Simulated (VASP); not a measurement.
# Single-point calculation, with input and output: ThTe

- system: ThTe (2 atoms in the cell)
- method: Kohn-Sham DFT of a periodic cell, LDA, VASP PAW LDA potentials, recommended, no spin polarisation (VASP 6.6.1)

The structure derives from an entry of the Crystallography Open Database. It belongs to a series of runs on one base structure; here: mixing = AMIX=0.2 BMIX=0.0001 AMIX_MAG=0.8 BMIX_MAG=0.0001; atoms moved at random by about 0.02 A.

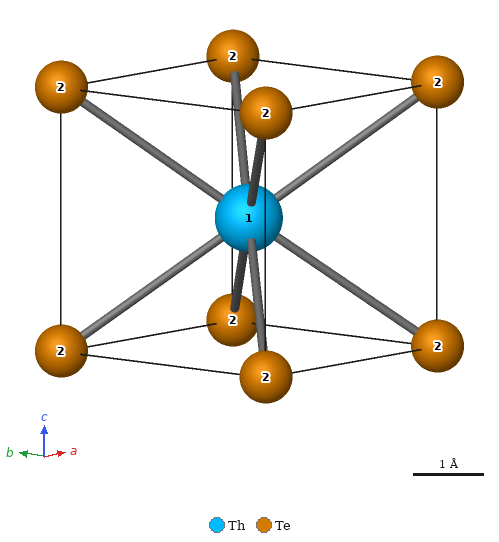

The structure (ball-and-stick view of the cell of the calculation, seen at an oblique angle; atoms are numbered from 1 in the order of the input).

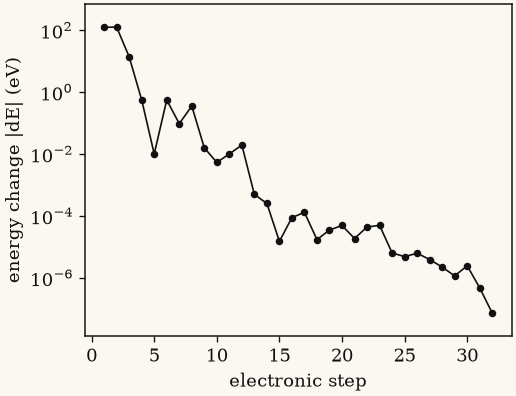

Convergence of the self-consistent field: energy change |dE| against the electronic step. It takes 32 electronic steps. The density is held fixed in the first few steps, and dE rises again when its update begins.

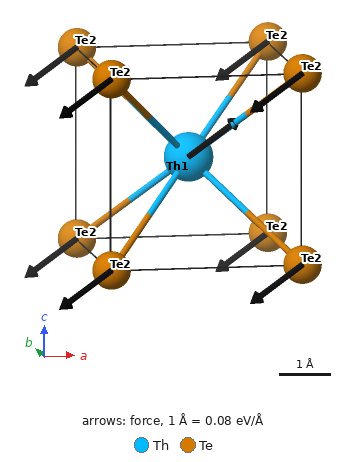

Forces on the atoms as black arrows (ball-and-stick view of the cell of the calculation, seen slightly off an axis; atoms are numbered from 1 in the order of the input). The largest act on Th1 (0.11 eV/Å); Te2 (0.11 eV/Å). The geometry is not a stationary point of this energy.

These pictures come from the run below.

### INCAR
```
SYSTEM = ThTe
ALGO     = Fast           ! electronic algorithm
AMIX     = 0.2          
AMIX_MAG = 0.8          
BMIX     = 1E-4         
BMIX_MAG = 1E-4         
EDIFF    = 1E-7           ! SCF threshold, eV
ENCUT    = 520            ! plane-wave cutoff, eV
ISIF     = 2              ! what is computed and relaxed
ISMEAR   = 0              ! smearing method
LASPH    = .TRUE.         ! aspherical terms in the spheres
LCHARG   = .FALSE.        ! write CHGCAR
LREAL    = .FALSE.        ! projectors in reciprocal space
LWAVE    = .FALSE.        ! write WAVECAR
NBANDS   = 16             ! bands
NELM     = 100            ! most SCF steps
PREC     = Accurate       ! precision mode
SIGMA    = 0.02           ! smearing width, eV
```

### KPOINTS
```
k-points
0
G
  5 5 5
  0 0 0
```

### POSCAR
```
ThTe
1.0
    3.8380000000      0.0000000000      0.0000000000
    0.0000000000      3.8380000000      0.0000000000
    0.0000000000      0.0000000000      3.8380000000
Th Te
1 1
Direct
    0.4992330000      0.4988340000      0.4978390000
    0.0060610000      0.0012780000      0.0019780000
```

Launch command:
```bash
cat potpaw_LDA.64/Th/POTCAR potpaw_LDA.64/Te/POTCAR > POTCAR
mpirun -np 1 vasp_std > vasp.out
```

### OSZICAR
```
N       E                     dE             d eps       ncg     rms          rms(c)
DAV:   1     0.126508534778E+03    0.12651E+03   -0.73792E+03  2016   0.990E+02
DAV:   2    -0.563722608035E+00   -0.12707E+03   -0.12286E+03  2296   0.216E+02
DAV:   3    -0.145315421072E+02   -0.13968E+02   -0.13678E+02  3352   0.708E+01
DAV:   4    -0.150950658021E+02   -0.56352E+00   -0.56253E+00  2760   0.119E+01
DAV:   5    -0.151052409568E+02   -0.10175E-01   -0.10173E-01  3096   0.136E+00    0.244E+01
RMM:   6    -0.145414104858E+02    0.56383E+00   -0.57527E-01  2275   0.387E+00    0.214E+01
RMM:   7    -0.146381060497E+02   -0.96696E-01   -0.65580E+00  3575   0.117E+01    0.113E+01
RMM:   8    -0.142793036087E+02    0.35880E+00   -0.24487E+00  2820   0.737E+00    0.484E+00
RMM:   9    -0.142953765840E+02   -0.16073E-01   -0.23388E-01  2377   0.337E+00    0.111E+00
RMM:  10    -0.143007781755E+02   -0.54016E-02   -0.81828E-02  3139   0.113E+00    0.224E+00
RMM:  11    -0.142905963969E+02    0.10182E-01   -0.91313E-03  3198   0.452E-01    0.176E+00
RMM:  12    -0.142708738255E+02    0.19723E-01   -0.55141E-02  3028   0.118E+00    0.821E-01
RMM:  13    -0.142713728281E+02   -0.49900E-03   -0.23347E-02  2989   0.629E-01    0.191E-01
RMM:  14    -0.142716291247E+02   -0.25630E-03   -0.23147E-03  3115   0.277E-01    0.164E-01
RMM:  15    -0.142716443096E+02   -0.15185E-04   -0.47348E-04  3423   0.103E-01    0.179E-01
RMM:  16    -0.142717336816E+02   -0.89372E-04   -0.13139E-04  3411   0.569E-02    0.181E-01
RMM:  17    -0.142716018793E+02    0.13180E-03   -0.74578E-05  2948   0.477E-02    0.146E-01
RMM:  18    -0.142716192400E+02   -0.17361E-04   -0.15442E-05  3358   0.233E-02    0.106E-01
RMM:  19    -0.142715838820E+02    0.35358E-04   -0.15044E-05  3411   0.191E-02    0.889E-02
RMM:  20    -0.142715342291E+02    0.49653E-04   -0.29191E-05  3444   0.248E-02    0.770E-02
RMM:  21    -0.142715153878E+02    0.18841E-04   -0.13889E-05  3431   0.163E-02    0.694E-02
RMM:  22    -0.142714710689E+02    0.44319E-04   -0.35823E-05  3540   0.268E-02    0.591E-02
RMM:  23    -0.142714209154E+02    0.50154E-04   -0.14274E-04  3798   0.500E-02    0.452E-02
RMM:  24    -0.142714144429E+02    0.64724E-05   -0.52139E-05  3635   0.301E-02    0.361E-02
RMM:  25    -0.142714193253E+02   -0.48824E-05   -0.44157E-05  3574   0.281E-02    0.360E-02
RMM:  26    -0.142714256190E+02   -0.62937E-05   -0.18084E-05  3477   0.169E-02    0.279E-02
RMM:  27    -0.142714216707E+02    0.39483E-05   -0.39773E-06  3152   0.997E-03    0.211E-02
RMM:  28    -0.142714194153E+02    0.22554E-05   -0.30555E-06  3248   0.797E-03    0.174E-02
RMM:  29    -0.142714182488E+02    0.11665E-05   -0.16596E-06  3016   0.581E-03    0.144E-02
RMM:  30    -0.142714157695E+02    0.24794E-05   -0.59007E-06  3439   0.109E-02    0.833E-03
RMM:  31    -0.142714152903E+02    0.47912E-06   -0.27297E-06  3345   0.798E-03    0.380E-03
RMM:  32    -0.142714153639E+02   -0.73531E-07   -0.41157E-07  2329   0.311E-03
   1 F= -.14271415E+02 E0= -.14270483E+02  d E =-.186377E-02
```

### Parts of OUTCAR
```
SYSTEM = ThTe
   AMIX = 0.2
   AMIX_MAG = 0.8
   EDIFF = 1E-7
   ENCUT = 520
   ISIF = 2
   ISMEAR = 0
   LASPH = .TRUE.
   LREAL = .FALSE.
   NELM = 100
   PREC = Accurate

 Found     63 irreducible k-points:

 Following reciprocal coordinates:
            Coordinates               Weight
  0.000000  0.000000  0.000000      1.000000
  0.200000  0.000000  0.000000      2.000000
  0.000000  0.200000  0.000000      2.000000
  0.000000  0.000000  0.200000      2.000000
  0.400000  0.000000  0.000000      2.000000
  0.000000  0.400000  0.000000      2.000000
   k-points           NKPTS =     63   k-points in BZ     NKDIM =     63   number of bands    NBANDS=     16
   number of dos      NEDOS =    301   number of ions     NIONS =      2
   total plane-waves  NPLWV =  27000
   dimension x,y,z NGX =    30 NGY =   30 NGZ =   30
   dimension x,y,z NGXF=    60 NGYF=   60 NGZF=   60
   ions per type =               1   1
   NGX,Y,Z   is equivalent  to a cutoff of  12.99, 12.99, 12.99 a.u.
   NGXF,Y,Z  is equivalent  to a cutoff of  25.99, 25.99, 25.99 a.u.
 SYSTEM =  ThTe
   PREC   = accura    normal or accurate (medium, high low for compatibility)
   ISTART =      0    job   : 0-new  1-cont  2-samecut
   ICHARG =      2    charge: 1-file 2-atom 10-const
   ISPIN  =      1    spin polarized calculation?
   LNONCOLLINEAR =      F non collinear calculations
   LSORBIT =      F    spin-orbit coupling
   LASPH  =      T    aspherical Exc in radial PAW
   ENCUT  =  520.0 eV  38.22 Ry    6.18 a.u.   7.14  7.14  7.14*2*pi/ulx,y,z
   NELM   =    100;   NELMIN=  2; NELMDL= -5     # of ELM steps
   EDIFF  = 0.1E-06   stopping-criterion for ELM
   LREAL  =      F    real-space projection
   EDIFFG = 0.1E-05   stopping-criterion for IOM
   NSW    =      0    number of steps for IOM
   IBRION =     -1    ionic relax: 0-MD 1-quasi-New 2-CG
   NFREE  =      0    steps in history (QN), initial steepest desc. (CG)
   ISIF   =      2    stress and relaxation
   ISYM   =      2    0-nonsym 1-usesym 2-fastsym
   POTIM  = 0.5000    time-step for ionic-motion
   TEBEG  =    0.0;   TEEND  =   0.0 temperature during run
   PSTRESS=    0.0 pullay stress
   NELECT =      18.0000    total number of electrons
   NUPDOWN=      -1.0000    fix difference up-down
   EMIN   =  10.00;   EMAX   =-10.00  energy-range for DOS
   EFERMI =   0.00;   METHOD = LEGACY
   ISMEAR =     0;   SIGMA  =   0.02  broadening in eV -4-tet -1-fermi 0-gaus
   EFERMI_NEDOS =   21; number of points for ismear=-14 and -15
   IALGO  =     68    algorithm
   IMIX   =      4    mixing-type and parameters
     AMIX     =   0.20;   BMIX     =  0.00
     AMIX_MAG =   0.80;   BMIX_MAG =  0.00
  volume/ion in A,a.u.               =      28.27       190.76
  Fermi-wavevector in a.u.,A,eV,Ry     =   1.117877  2.112481 17.002507  1.249649
  Thomas-Fermi vector in A             =   2.254503
   LORBIT       =      0    0 simple, 1 ext, 2 COOP (PROOUT), +10 PAW based schemes
   GGA     = CA    functional components
   LHFCALC =     F    Hartree Fock is set to
   AEXX    =    0.0000 exact exchange contribution
   IVDW    =     0    specifies the selected vdW correction
   LEPSILON=     F    determine dielectric tensor
   LRPA    =     F    only Hartree local field effects (RPA)
 non-spin polarized calculation
 RMM-DIIS sequential band-by-band and
 Gauss-broadening in eV      SIGMA  =   0.02
  energy-cutoff  :      520.00
  volume of cell :       56.53
 maximum number of plane-waves:      1532
 NGX is ok and might be reduce to    30
   NGX = 15   NGY = 15   NGZ = 15

 number of electron      18.0000003 magnetization

 Free energy of the ion-electron system (eV)
  ---------------------------------------------------
  ext. energy  EPLUGINS =         0.00000000
  ---------------------------------------------------
  free energy    TOTEN  =       -14.27141536 eV

  energy without entropy =      -14.26955159  energy(sigma->0) =      -14.27048348

 E-fermi :   9.0306     XC(G=0): -10.9697     alpha+bet :-14.8481

 val. band max:        9.0231123488   @ k =   0.2000   0.4000   0.2000
 cond. band min:       9.0961720588   @ k =   0.0000  -0.2000   0.2000
 fundamental gap:      0.0730597100
 Fermi energy:         9.0305934066

 k-point     1 :       0.0000    0.0000    0.0000
  band No.  band energies     occupation
      1     -30.8714      2.00000
      2      -8.5883      2.00000
      3      -8.5879      2.00000
      4      -8.5877      2.00000
      5      -3.9841      2.00000
      6       7.0272      2.00000
      7       7.0679      2.00000
      8       7.1415      2.00000
      9       7.1818      2.00000
     10       7.2241      2.00000
     11      10.4387      0.00000
     12      10.4388      0.00000
     13      10.4390      0.00000
     14      10.6836      0.00000
     15      10.8986      0.00000
     16      12.3764      0.00000

 k-point     2 :       0.2000    0.0000    0.0000
  band No.  band energies     occupation
      1     -30.8596      2.00000
      2      -8.9710      2.00000
      3      -8.5518      2.00000
      4      -8.5517      2.00000
      5      -3.4611      2.00000
      6       4.9740      2.00000
      7       6.8220      2.00000
      8       6.8252      2.00000
      9       7.3484      2.00000
     10       8.4921      2.00000
     11      10.1824      0.00000
     12      10.4097      0.00000
     13      10.4097      0.00000
     14      10.8005      0.00000
     15      11.4053      0.00000
     16      12.4041      0.00000

 k-point     3 :       0.0000    0.2000    0.0000
  band No.  band energies     occupation
      1     -30.8596      2.00000
      2      -8.9713      2.00000
      3      -8.5519      2.00000
      4      -8.5515      2.00000
      5      -3.4609      2.00000
      6       4.9746      2.00000
      7       6.8161      2.00000
      8       6.8249      2.00000
      9       7.3553      2.00000
     10       8.4907      2.00000
     11      10.1821      0.00000
     12      10.4098      0.00000
     13      10.4100      0.00000
     14      10.8007      0.00000
     15      11.4053      0.00000
     16      12.3991      0.00000

 k-point     4 :       0.0000    0.0000    0.2000
  band No.  band energies     occupation
      1     -30.8596      2.00000
      2      -8.9712      2.00000
      3      -8.5518      2.00000
      4      -8.5516      2.00000
      5      -3.4609      2.00000
      6       4.9744      2.00000
      7       6.8178      2.00000
      8       6.8249      2.00000
      9       7.3534      2.00000
     10       8.4911      2.00000
     11      10.1822      0.00000
     12      10.4098      0.00000
     13      10.4099      0.00000
     14      10.8007      0.00000
     15      11.4048      0.00000
     16      12.4158      0.00000

 k-point     5 :       0.4000    0.0000    0.0000
  band No.  band energies     occupation
      1     -30.8405      2.00000
      2      -9.4890      2.00000
      3      -8.4922      2.00000
      4      -8.4921      2.00000
      5      -2.5535      2.00000
      6       2.9711      2.00000
      7       6.3250      2.00000
      8       6.3256      2.00000
      9       7.9057      2.00000
     10       9.5582      0.00000
     11      10.0843      0.00000
     12      10.4657      0.00000
     13      10.4658      0.00000
     14      10.6723      0.00000
     15      11.3000      0.00000
     16      11.3001      0.00000

 k-point     6 :       0.0000    0.4000    0.0000
  band No.  band energies     occupation
      1     -30.8405      2.00000
      2      -9.4895      2.00000
      3      -8.4921      2.00000
      4      -8.4919      2.00000
      5      -2.5529      2.00000
      6       2.9711      2.00000
      7       6.3242      2.00000
      8       6.3257      2.00000
      9       7.9065      2.00000
     10       9.5576      0.00000
     11      10.0840      0.00000
     12      10.4659      0.00000
     13      10.4662      0.00000
     14      10.6727      0.00000
     15      11.2998      0.00000
     16      11.3000      0.00000

 [... further k-points ...]

------------------------ aborting loop because EDIFF is reached ----------------------------------------

  FORCE on cell =-STRESS in cart. coord.  units (eV):
  Direction    XX          YY          ZZ          XY          YZ          ZX
  --------------------------------------------------------------------------------------
  -------------------------------------------------------------------------------------
  Total       -1.3461139     -1.3453805     -1.3455644      0.0056215      0.0034382      0.0095199
  in kB      -38.1485026    -38.1277164    -38.1329297      0.1593110      0.0974374      0.2697911
  external PRESSURE =     -38.1363829 kB  Pullay stress =       0.0000000 kB

 VOLUME and BASIS-vectors are now :
 -----------------------------------------------------------------------------
  energy-cutoff  :      520.00
  volume of cell :       56.53
      direct lattice vectors                 reciprocal lattice vectors
     3.838000000  0.000000000  0.000000000     0.260552371  0.000000000  0.000000000
     0.000000000  3.838000000  0.000000000     0.000000000  0.260552371  0.000000000
     0.000000000  0.000000000  3.838000000     0.000000000  0.000000000  0.260552371

 POSITION                                       TOTAL-FORCE (eV/Angst)
 -----------------------------------------------------------------------------------
      1.91606      1.91452      1.91071         0.090814      0.032600      0.055185
      0.02326      0.00490      0.00759        -0.090814     -0.032600     -0.055185
 -----------------------------------------------------------------------------------
    total drift:                                0.000021      0.000051      0.000097

  FREE ENERGIE OF THE ION-ELECTRON SYSTEM (eV)
  ---------------------------------------------------
  free  energy   TOTEN  =       -14.2714153639 eV

  energy  without entropy=      -14.2695515909  energy(sigma->0) =      -14.27048348
```

### CONTCAR
```
ThTe
   1.00000000000000
     3.8380000000000001    0.0000000000000000    0.0000000000000000
     0.0000000000000000    3.8380000000000001    0.0000000000000000
     0.0000000000000000    0.0000000000000000    3.8380000000000001
  Th              Te
     1     1
Direct
     0.4992329999999967    0.4988340000000022    0.4978389999999990
     0.0060610000000025    0.0012779999999992    0.0019780000000011

  0.00000000E+00  0.00000000E+00  0.00000000E+00
  0.00000000E+00  0.00000000E+00  0.00000000E+00
```

### Results in brief

- outcome: converged
- space group (tolerance 0.01 Å): Cm (8)
- electrons treated: 18
- free energy: −14.2714 eV
- Fermi energy: 9.031 eV
- gap on the k-point mesh: none (metallic)
- pressure: −3.81 GPa
- largest force (length of the vector): 0.111 eV/Å
- hardware: 1 thread of Intel Xeon (Sapphire Rapids), 64 GiB of memory available, shared host
- wall time: 91 s
- peak memory: 0.21 GiB

### Remarks

Spin–orbit coupling is left out, which matters for Th.
